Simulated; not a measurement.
# Fe_Al (0) in a 54-atom cell of AlN (F-43m)

How does the lattice of AlN (F-43m) respond to Fe_Al at charge 0, and which states lie at the filling edge? The model is a cell of 54 host atoms with 1 Al taken out and 1 Fe put in.

Program: an electronic-structure code. Level of theory: plane-wave PAW DFT, r2SCAN; relaxation and single points of a defect supercell. Results are calculated unless marked as measured.

## (1) Set-up

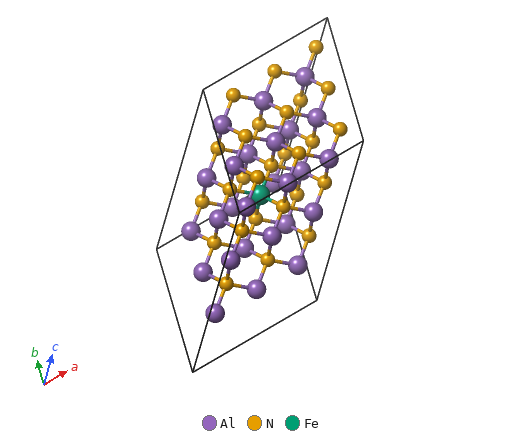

Start, viewed from a free direction; aluminium purple, nitrogen orange, iron teal.

The cell holds 54 atoms: 26 Al, 27 N and 1 Fe. Its edges and angles: a = 9.269 Å, b = 9.269 Å, c = 9.269 Å, α = 60.0°, β = 60.0°, γ = 60.0°. It derives from AlN (space group F-43m). Nearest the centre at fractional (0.333, 0.667, 0.667): Fe35 at 0.00 Å, N34 at 1.89 Å, N30 at 1.89 Å, N18 at 1.89 Å, N36 at 1.89 Å, Al23 at 3.09 Å, Al31 at 3.09 Å, Al5 at 3.09 Å.

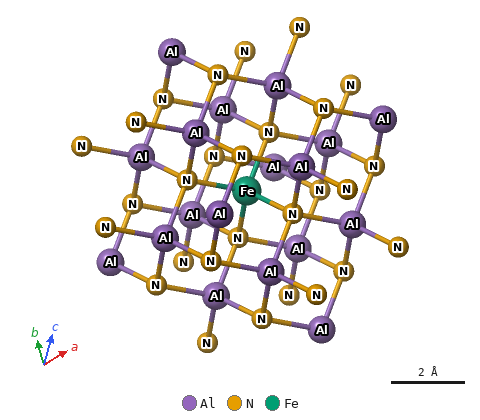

The atoms within 5 Å of the centre.

Coordinates:

```xyz
54
Lattice="0.0000 6.5542 6.5542 6.5542 0.0000 6.5542 6.5542 6.5542 0.0000" Properties=species:S:1:pos:R:3 pbc="T T T"
Al    0.0000    0.0000    0.0000
N     1.0924    1.0924    1.0924
Al    2.1847    2.1847    0.0000
N     3.2771    3.2771    1.0924
Al    4.3695    4.3695    0.0000
N     5.4618    5.4618    1.0924
Al    2.1847    0.0000    2.1847
N     3.2771    1.0924    3.2771
Al    4.3695    2.1847    2.1847
N     5.4618    3.2771    3.2771
Al    6.5542    4.3695    2.1847
N     7.6466    5.4618    3.2771
Al    4.3695    0.0000    4.3695
N     5.4618    1.0924    5.4618
Al    6.5542    2.1847    4.3695
N     7.6466    3.2771    5.4618
Al    8.7389    4.3695    4.3695
N     9.8313    5.4618    5.4618
Al    0.0000    2.1847    2.1847
N     1.0924    3.2771    3.2771
Al    2.1847    4.3695    2.1847
N     3.2771    5.4618    3.2771
Al    4.3695    6.5542    2.1847
N     5.4618    7.6466    3.2771
Al    2.1847    2.1847    4.3695
N     3.2771    3.2771    5.4618
Al    4.3695    4.3695    4.3695
N     5.4618    5.4618    5.4618
Al    6.5542    6.5542    4.3695
N     7.6466    7.6466    5.4618
Al    4.3695    2.1847    6.5542
N     5.4618    3.2771    7.6466
Al    6.5542    4.3695    6.5542
N     7.6466    5.4618    7.6466
Fe    8.7389    6.5542    6.5542
N     9.8313    7.6466    7.6466
Al    0.0000    4.3695    4.3695
N     1.0924    5.4618    5.4618
Al    2.1847    6.5542    4.3695
N     3.2771    7.6466    5.4618
Al    4.3695    8.7389    4.3695
N     5.4618    9.8313    5.4618
Al    2.1847    4.3695    6.5542
N     3.2771    5.4618    7.6466
Al    4.3695    6.5542    6.5542
N     5.4618    7.6466    7.6466
Al    6.5542    8.7389    6.5542
N     7.6466    9.8313    7.6466
Al    4.3695    4.3695    8.7389
N     5.4618    5.4618    9.8313
Al    6.5542    6.5542    8.7389
N     7.6466    7.6466    9.8313
Al    8.7389    8.7389    8.7389
N     9.8313    9.8313    9.8313
```

The host's dielectric constants go in as inputs: 4.64 for the electrons alone, 8.51 with the ions, computed on the host (DFPT, PBEsol, on the r2SCAN cell), and a cell off the functional's own equilibrium shifts the ionic part.

The cell's shortest repeat is 9.3 Å.

The run is spin-polarised, with the moment locked to 3 μB.

## (2) Relaxing the atoms, r2SCAN

Each atom starts 0.05 Å or so off its site in a random direction: a symmetric start keeps its symmetry, and would miss off-centre moves and Jahn–Teller distortions. Forces are taken at one point at (¼, ¼, ¼). The moment is locked at 3 μB to get this spin state; other moments, where tried, are runs of their own.

Contents of q0_M3.relax/input.yaml:

```yaml
crystal:
  lattice:
    - [0.0, 6.55418986, 6.55418986]
    - [6.55418986, 0.0, 6.55418986]
    - [6.55418986, 6.55418986, 0.0]
  atoms:
    - { symbol: Al, position: [0.0, 0.0, 0.0] }
    - { symbol: "N", position: [0.08333333, 0.08333333, 0.08333333] }
    - { symbol: Al, position: [0.0, 0.0, 0.33333333] }
    - { symbol: "N", position: [0.08333333, 0.08333333, 0.41666667] }
    - { symbol: Al, position: [0.0, 0.0, 0.66666667] }
    - { symbol: "N", position: [0.08333333, 0.08333333, 0.75] }
    - { symbol: Al, position: [0.0, 0.33333333, 0.0] }
    - { symbol: "N", position: [0.08333333, 0.41666667, 0.08333333] }
    - { symbol: Al, position: [0.0, 0.33333333, 0.33333333] }
    - { symbol: "N", position: [0.08333333, 0.41666667, 0.41666667] }
    - { symbol: Al, position: [0.0, 0.33333333, 0.66666667] }
    - { symbol: "N", position: [0.08333333, 0.41666667, 0.75] }
    - { symbol: Al, position: [0.0, 0.66666667, 0.0] }
    - { symbol: "N", position: [0.08333333, 0.75, 0.08333333] }
    - { symbol: Al, position: [0.0, 0.66666667, 0.33333333] }
    - { symbol: "N", position: [0.08333333, 0.75, 0.41666667] }
    - { symbol: Al, position: [0.0, 0.66666667, 0.66666667] }
    - { symbol: "N", position: [0.08333333, 0.75, 0.75] }
    - { symbol: Al, position: [0.33333333, 0.0, 0.0] }
    - { symbol: "N", position: [0.41666667, 0.08333333, 0.08333333] }
    - { symbol: Al, position: [0.33333333, 0.0, 0.33333333] }
    - { symbol: "N", position: [0.41666667, 0.08333333, 0.41666667] }
    - { symbol: Al, position: [0.33333333, 0.0, 0.66666667] }
    - { symbol: "N", position: [0.41666667, 0.08333333, 0.75] }
    - { symbol: Al, position: [0.33333333, 0.33333333, 0.0] }
    - { symbol: "N", position: [0.41666667, 0.41666667, 0.08333333] }
    - { symbol: Al, position: [0.33333333, 0.33333333, 0.33333333] }
    - { symbol: "N", position: [0.41666667, 0.41666667, 0.41666667] }
    - { symbol: Al, position: [0.33333333, 0.33333333, 0.66666667] }
    - { symbol: "N", position: [0.41666667, 0.41666667, 0.75] }
    - { symbol: Al, position: [0.33333333, 0.66666667, 0.0] }
    - { symbol: "N", position: [0.41666667, 0.75, 0.08333333] }
    - { symbol: Al, position: [0.33333333, 0.66666667, 0.33333333] }
    - { symbol: "N", position: [0.41666667, 0.75, 0.41666667] }
    - { symbol: Fe, position: [0.33333333, 0.66666667, 0.66666667], spin: 3.0 }
    - { symbol: "N", position: [0.41666667, 0.75, 0.75] }
    - { symbol: Al, position: [0.66666667, 0.0, 0.0] }
    - { symbol: "N", position: [0.75, 0.08333333, 0.08333333] }
    - { symbol: Al, position: [0.66666667, 0.0, 0.33333333] }
    - { symbol: "N", position: [0.75, 0.08333333, 0.41666667] }
    - { symbol: Al, position: [0.66666667, 0.0, 0.66666667] }
    - { symbol: "N", position: [0.75, 0.08333333, 0.75] }
    - { symbol: Al, position: [0.66666667, 0.33333333, 0.0] }
    - { symbol: "N", position: [0.75, 0.41666667, 0.08333333] }
    - { symbol: Al, position: [0.66666667, 0.33333333, 0.33333333] }
    - { symbol: "N", position: [0.75, 0.41666667, 0.41666667] }
    - { symbol: Al, position: [0.66666667, 0.33333333, 0.66666667] }
    - { symbol: "N", position: [0.75, 0.41666667, 0.75] }
    - { symbol: Al, position: [0.66666667, 0.66666667, 0.0] }
    - { symbol: "N", position: [0.75, 0.75, 0.08333333] }
    - { symbol: Al, position: [0.66666667, 0.66666667, 0.33333333] }
    - { symbol: "N", position: [0.75, 0.75, 0.41666667] }
    - { symbol: Al, position: [0.66666667, 0.66666667, 0.66666667] }
    - { symbol: "N", position: [0.75, 0.75, 0.75] }
  host:
    repeats: [3, 3, 3]
    atoms:
      - { symbol: Al, position: [0.0, 0.0, 0.0] }
      - { symbol: "N", position: [0.25, 0.25, 0.25] }
basis:
  ecutwfc: 500
  xc_grid: 2
hamiltonian:
  xc: r2scan
  pseudopotentials: { kind: paw, paw: { folder: soft_1 } }
kpoints:
  mp_grid: { grid: [1, 1, 1], shift: [0.25, 0.25, 0.25] }
magnetization:
  spin_polarized: true
  initial_magnetization: 3
  spin_locking: { lock_magnetization: hard }
scf:
  occupations: { method: fixed }
  max_iter: 100
output:
  forces: true
  charged_corrections:
    epsilon: 4.64
    static_epsilon: 8.51
    defect_position: [0.333333, 0.666667, 0.666667]
relax:
  f_tol: 0.02
  max_steps: 80
  random_displacement: { amplitude: 0.05, seed: 7960 }
checkpoint:
  write: "../q0_M3.relax.run"
  compress: false
  write_wavefunctions: true
  write_every: 100000
```

Run with:

```
dft run input.yaml --threads 4 --pin off --max-ram 7536MiB --backend cpu --events-out ev --progress --plain --runs-dir out
```

Numbers of over 12 decimals in the logs are rounded to 6 here.

What it wrote:

```text
[... repeated set-up lines and file paths are left out, and long positions are rounded to six places ...]
Warning: This run holds its total moment fixed (magnetization.spin_locking.lock_magnetization: hard) and mixes its density by anderson or broyden (scf.mixing.algorithm, typed or taken by auto). [...]
Engine: dft, aarch64-unknown-linux-gnu
Pseudopotentials: kind: paw
Pseudopotential: Al, paw, valence charge 3, recommended cutoff 500 eV (meta_gga), soft_1/Al.paw
Pseudopotential: N, paw, valence charge 5, recommended cutoff 500 eV (meta_gga), soft_1/N.paw
Pseudopotential: Fe, paw, valence charge 16, recommended cutoff 500 eV (meta_gga), soft_1/Fe.paw
Functional definition: r2SCAN
  parameter k0 = 0.174
  parameter k1 = 0.065
  parameter a1 = 4.9479
  exchange = r2scan_x(k0 = k0, k1 = k1, a1 = a1)
  correlation = r2scan_c
Crystal: 54 atoms, lattice volume = 563.102 Å³
Basis set: ecut = 500 eV, 14331 PW (Γ), exchange–correlation on 144×144×144 points (8 copies of the dense FFT grid, shifted against one another)
Bands: 170, of which v1, the nominal top of the filled ones, is band 115 counted from 1 (114 counted from 0)
Symmetry: 1 space group operations
k-points: 1
Non-local potential: Al, projectors of the file, l = 0: 2, l = 1: 2, l = 2: 1
Non-local potential: N, projectors of the file, l = 0: 2, l = 1: 2, l = 2: 1
Non-local potential: Fe, projectors of the file, l = 0: 3, l = 1: 2, l = 2: 3, l = 3: 1
PAW form: soft (Blöchl's): semilocal exchange-correlation on the pseudo side does not see the compensation charge
PAW frozen core: Al, regenerated for the run's functional (the file was generated under x = pbe(κ = 0.804, μ = 0.219515), c = pbe(β = 0.066725))
PAW frozen core: N, regenerated for the run's functional (the file was generated under x = pbe(κ = 0.804, μ = 0.219515), c = pbe(β = 0.066725))
PAW frozen core: Fe, regenerated for the run's functional (the file was generated under x = pbe(κ = 0.804, μ = 0.219515), c = pbe(β = 0.066725))
PAW one-centre angular grid: Al, 302 points (default); XC on 160 Gauss nodes
PAW one-centre angular grid: N, 302 points (default); XC on 160 Gauss nodes
PAW one-centre angular grid: Fe, 590 points (default); XC on 160 Gauss nodes
Initial density: superposition of atomic densities (chi_scale 0.1, normalization cell, long waves kept (reshape's long-wave potential 0.25 eV rms))
Starting moments: Σ|m| = 3 μB on 1 of 54 sites
Initial wavefunctions: pseudopotential atomic-orbital guess
Functional: x = r2scan, c = r2scan; τ floored in thin density (d = 2e-4 eV/Å³)
SCF iter   1: F=—  HF=-29035.079728 eV  |F-HF|=—  |Δ(HF+E_count)|=         —  Δρ=8.38e-2 (↑7.08e-2 ↓8.38e-2)  dr2=1.62e2  dr2_τ=3.48e0  dr2_m=1.36e0  M=3.000 μB ∫|m|=3.247 μB  β_m=1.20  ethr=3.10e-3  ⟨swp⟩=5.0  Hψ=1078  notcnv=0  defer=104
preconditioner: auto → Resta (q_TF=auto, 2.348 Å⁻¹)  ε∞=3.5  [insulator: Δε(μ)=0.053 eV  Ē_g=14.701 eV  n_scr=136 (ndim 8)  ℏωp=23.3 eV  f_vac=0.000  ε∞_Penn≈3.5]
spin=Collinear: Resta preconditioning applied to the charge; magnetization (m = ρ↑ − ρ↓) channel mixes plain (no charge-response kernel on spin).
SCF iter   2: F=—  HF=-29009.588367 eV  |F-HF|=—  |Δ(HF+E_count)|=    2.55e1  Δρ=5.11e-2 (↑3.98e-2 ↓5.11e-2)  dr2=4.80e1  dr2_τ=3.45e-1  dr2_m=8.62e-1  M=3.000 μB ∫|m|=3.250 μB  β_m=1.20  ethr=3.10e-3  ⟨swp⟩=4.0  Hψ=613  notcnv=0  defer=106  κ⁻¹=1.0e0(r=1)
SCF iter   3: F=—  HF=-29004.300305 eV  |F-HF|=—  |Δ(HF+E_count)|=    5.29e0  Δρ=2.48e-2 (↑2.48e-2 ↓2.47e-2)  dr2=1.49e1  dr2_τ=1.34e-1  dr2_m=4.05e-2  M=3.000 μB ∫|m|=3.313 μB  β_m=1.20  ethr=3.10e-3  ⟨swp⟩=3.0  Hψ=598  notcnv=0  defer=105  κ⁻¹=1.4e-1(r=2)
SCF iter   4: F=—  HF=-29004.077611 eV  |F-HF|=—  |Δ(HF+E_count)|=   2.23e-1  Δρ=1.56e-2 (↑1.47e-2 ↓1.56e-2)  dr2=2.72e0  dr2_τ=3.71e-2  dr2_m=6.02e-2  M=3.000 μB ∫|m|=3.372 μB  β_m=1.20  ethr=3.10e-3  ⟨swp⟩=2.0  Hψ=551  notcnv=0  defer=102  κ⁻¹=7.9e-3(r=3)
SCF iter   5: F=—  HF=-29004.606638 eV  |F-HF|=—  |Δ(HF+E_count)|=   5.29e-1  Δρ=9.74e-3 (↑8.64e-3 ↓9.74e-3)  dr2=9.41e-1  dr2_τ=1.31e-2  dr2_m=2.04e-2  M=3.000 μB ∫|m|=3.340 μB  β_m=1.20  ethr=1.19e-3  ⟨swp⟩=2.0  Hψ=589  notcnv=0  defer=107  κ⁻¹=2.7e-3(r=4)
SCF iter   6: F=—  HF=-29004.676562 eV  |F-HF|=—  |Δ(HF+E_count)|=   6.99e-2  Δρ=3.65e-3 (↑3.19e-3 ↓3.65e-3)  dr2=1.10e-1  dr2_τ=2.28e-3  dr2_m=2.81e-3  M=3.000 μB ∫|m|=3.337 μB  β_m=1.20  ethr=4.11e-4  ⟨swp⟩=2.0  Hψ=474  notcnv=0  defer=106  κ⁻¹=5.1e-4(r=5)
SCF iter   7: F=—  HF=-29004.723311 eV  |F-HF|=—  |Δ(HF+E_count)|=   4.67e-2  Δρ=1.83e-3 (↑1.83e-3 ↓1.49e-3)  dr2=2.24e-2  dr2_τ=6.52e-4  dr2_m=9.51e-4  M=3.000 μB ∫|m|=3.342 μB  β_m=1.20  ethr=4.80e-5  ⟨swp⟩=2.0  Hψ=589  notcnv=0  defer=107  κ⁻¹=1.3e-4(r=6)
SCF iter   8: F=—  HF=-29004.752559 eV  |F-HF|=—  |Δ(HF+E_count)|=   2.92e-2  Δρ=7.03e-4 (↑6.03e-4 ↓7.03e-4)  dr2=3.03e-3  dr2_τ=7.51e-5  dr2_m=5.59e-4  M=3.000 μB ∫|m|=3.349 μB  β_m=1.20  ethr=9.80e-6  ⟨swp⟩=3.0  Hψ=474  notcnv=0  defer=107  κ⁻¹=2.0e-5(r=7)
SCF iter   9: F=—  HF=-29004.756106 eV  |F-HF|=—  |Δ(HF+E_count)|=   3.55e-3  Δρ=6.16e-4 (↑4.65e-4 ↓6.16e-4)  dr2=1.85e-3  dr2_τ=4.57e-5  dr2_m=3.77e-4  M=3.000 μB ∫|m|=3.352 μB  β_m=1.20  ethr=1.32e-6  ⟨swp⟩=2.5  Hψ=472  notcnv=0  defer=107  κ⁻¹=2.2e-6(r=8)
[...]
relax step  11: F+E_penalty+E_count = -29006.32134997 eV  Δ(F+E_penalty+E_count) = -6.413e-4 eV  max|allowed force component| = 5.083e-2 eV/Å  Δτ_max = 0.0025 Å  (9 SCF iters, dr2 threshold 9.55e-7 eV, accepted)
relax step  12: F+E_penalty+E_count = -29006.32170959 eV  Δ(F+E_penalty+E_count) = -3.596e-4 eV  max|allowed force component| = 4.844e-2 eV/Å  Δτ_max = 0.0018 Å  (7 SCF iters, dr2 threshold 1.50e-6 eV, accepted)
relax step  13: F+E_penalty+E_count = -29006.32220947 eV  Δ(F+E_penalty+E_count) = -4.999e-4 eV  max|allowed force component| = 1.369e-2 eV/Å  Δτ_max = 0.0059 Å  (10 SCF iters, dr2 threshold 1.36e-6 eV, accepted)
relax step  14: F+E_penalty+E_count = -29006.32221470 eV  Δ(F+E_penalty+E_count) = -5.233e-6 eV  max|allowed force component| = 1.539e-2 eV/Å  Δτ_max = 0.0000 Å  (7 SCF iters, accepted)
[...]
relax step  15: F+E_penalty+E_count = -29006.32231856 eV  Δ(F+E_penalty+E_count) = -1.039e-4 eV  max|allowed force component| = 6.182e-3 eV/Å  Δτ_max = 0.0030 Å  (13 SCF iters, accepted)
NSCF: frozen V_eff on 1 k-points
the band table was solved once a step of the walk had ended and its energy, with any forces and stress, was formed, with the checks that follow a solve (1883 applications of the Hamiltonian). They found nothing against the state; [...]
iter 1 solved again at ethr=1.23e-11 eV; its pass at ethr=3.10e-3 eV (dr2=2.83e-8 eV) is discarded
SCF iter   1: F=—  HF=-29006.322318 eV  |F-HF|=—  |Δ(HF+E_count)|=         —  Δρ=2.94e-6 (↑1.73e-6 ↓2.94e-6)  dr2=2.82e-8  dr2_τ=4.90e-10  dr2_m=2.87e-9  M=3.000 μB ∫|m|=3.518 μB  β_m=1.20  ethr=1.23e-11  ⟨swp⟩=1.0  Hψ=948  notcnv=0
SCF iter   2: F=-29006.322319 eV  HF=-29006.322318 eV  |F-HF|=1.05e-7  |Δ(HF+E_count)|=   5.13e-8  Δρ=2.83e-6 (↑1.61e-6 ↓2.83e-6)  dr2=2.52e-8  dr2_τ=4.30e-10  dr2_m=3.01e-9  M=3.000 μB ∫|m|=3.518 μB  ethr=1.23e-11  ⟨swp⟩=3.0  Hψ=804  notcnv=0
SCF 16 converged in 2 iterations: F = -29006.322319 eV  dr2 = 2.52e-8
NSCF: frozen V_eff on 1 k-points
the band table was solved once a step of the walk had ended and its energy, with any forces and stress, was formed, with the checks that follow a solve (1320 applications of the Hamiltonian). They found nothing against the state; [...]
SCF converged after 2 iterations
Stability not checked: this state was not tested for a lower state beside it, because the mixer in use, unlike msr1, does not test its closes by its own steps (another_mixer; see scf.mixing.algorithm and scf.lower_state_search)
Magnetization: 3.0000 μB (116.0000 up, 113.0000 down)
Absolute magnetization: 3.5402 μB (∫|ρ↑−ρ↓|, with the PAW one-centre terms)
Spin contamination: 0.6257 ħ² per cell (⟨S²⟩ above its minimum at these occupations)
Per-site moments (μB) at R_I (Å): [(6.214062956032314e-5, 0.779650), (2.4353357060745746e-5, 0.779681), (6.621788697065783e-5, 0.779481), [... 51 left out ...]
Free energy (F): -29006.322319 eV
Harris-Foulkes:  -29006.322318 eV  (|F-HF|=1.05e-7)
Internal energy: -29006.322319 eV  (E = F + TS)
E sigma→0 (E₀):  -29006.322319 eV
Fermi energy:    8.629745 (↑ 8.163622, ↓ 8.629745) eV
--- Per-component energies (eV) ---
  E_band       = -63.633789
  E_kinetic    = 4563.509158
  E_local      = -9754.483977  (includes V_loc(G=0)·N_el)
  E_nonlocal   = 1461.288100
  E_hartree    = 3897.060002
  E_xc         = -2666.525107
  E_vxc        = -3301.658626  (∫ρ·V_xc dr)
  E_paw        = -17253.026412  (= ΣΔE_a)
  E_vpaw       = -1005.422765  (= ΣTr[D̂ρ^β])
  E_aug_tail   = -0.001310  (compensation charges beyond the density's cutoff)
  E_vtau       = 179.017076  (kinetic-family band-sum trace: ∫τ·v_τ [+ j·A + Jᵃ·Aᵃ] dr)
  E_ewald      = -9251.492238
  E_core_change = -2.650534  (= ΣΔE_core)
  E_smearing   = -0.000000  (= −TS)
  E_closure    = -0.000000  (closes the sum)
  Σ components = -29006.322319   (vs F -29006.322319, Δ=0.00e0)
--- Forces (eV/Å), atoms counted from 1 ---
  atom   1  Al    -0.00116529    -0.00190171     0.00064836
  atom   2  N      0.00054877    -0.00105351    -0.00014313
  [... 2 atoms left out ...]
  atom   5  Al     0.00011406     0.00329336     0.00043756
  [... 7 atoms left out ...]
  atom  13  Al    -0.00003876    -0.00283969     0.00347868
  [... 4 atoms left out ...]
  atom  18  N     -0.00281698     0.00334299    -0.00366927
  [... 4 atoms left out ...]
  atom  23  Al     0.00342868    -0.00035417    -0.00080063
  [... 6 atoms left out ...]
  atom  30  N      0.00347085    -0.00099837    -0.00556666
  atom  31  Al    -0.00000652    -0.00288782     0.00143567
  [... 2 atoms left out ...]
  atom  34  N      0.00018027    -0.00330157     0.00327067
  atom  35  Fe     0.00599959     0.00101251     0.00339496
  atom  36  N     -0.00076975    -0.00173191    -0.00385947
  [... 16 atoms left out ...]
  atom  53  Al     0.00077302     0.00180961     0.00019155
  [... 1 atom left out ...]
  max |Σ_I F_I| component: 1.15e-2 eV/Å
--- Band table (eV) ---
  k-point 0 ↑: bands = ["-84.0936", "-49.6425", "-48.3734", "-48.3472", [... 162 left out ...] "18.0593", "18.0802", "18.3821", "18.8909"]
  k-point 0 ↓: bands = ["-80.1456", "-45.3790", "-44.8597", "-44.5072", [... 162 left out ...] "18.1175", "18.1323", "18.5044", "18.9301"]
--- Relaxed structure (15 steps of the walk, 14 accepted, 0 SCFs on fresh bases) ---
  F+E_penalty+E_count = -29006.32231856 eV   max|allowed force component| = 6.182e-3 eV/Å
  atoms:
    - { symbol: Al, position: [6.531754845029103e-5, 0.000511, -0.000117] }
    - { symbol: N, position: [0.083528, 0.083987, 0.083587] }
    [... 2 atoms left out ...]
    - { symbol: Al, position: [-0.001103, 0.002472, 0.666362] }
    [... 7 atoms left out ...]
    - { symbol: Al, position: [-0.000303, 0.666918, 0.001224] }
    [... 4 atoms left out ...]
    - { symbol: N, position: [0.074395, 0.754501, 0.751460] }
    [... 4 atoms left out ...]
    - { symbol: Al, position: [0.333109, 0.001030, 0.666996] }
    [... 6 atoms left out ...]
    - { symbol: N, position: [0.421026, 0.409511, 0.750013] }
    - { symbol: Al, position: [0.333796, 0.667029, 0.000124] }
    [... 2 atoms left out ...]
    - { symbol: N, position: [0.418821, 0.751167, 0.411845] }
    - { symbol: Fe, position: [0.329522, 0.670323, 0.666895] }
    - { symbol: N, position: [0.420381, 0.753811, 0.752354] }
    [... 16 atoms left out ...]
    - { symbol: Al, position: [0.667299, 0.666347, 0.667150] }
    [... 1 atom left out ...]
```

The job ended after 7.1 min (4 threads of Arm Neoverse V2, shared host; peak memory 1.9 GiB; 28 min of CPU time).

(Continued in part 2 of 2.)

[Logs are printed without paths, hosts, clocks, repeated set-up lines and the standing remarks that a program may print on its own settings, such as how far it seeks lower states.]

[Hosts, paths, dates, database ids (printed as entryN), source tags and the programs' standing remarks are cut or masked in the printed files.]

[A defect's name tells the site on which it was built; relaxed atoms can leave that site.]

[For some hosts the program warned that the k-mesh of the response run may be too coarse for force constants and the static dielectric constant; such warnings are not shown here.]
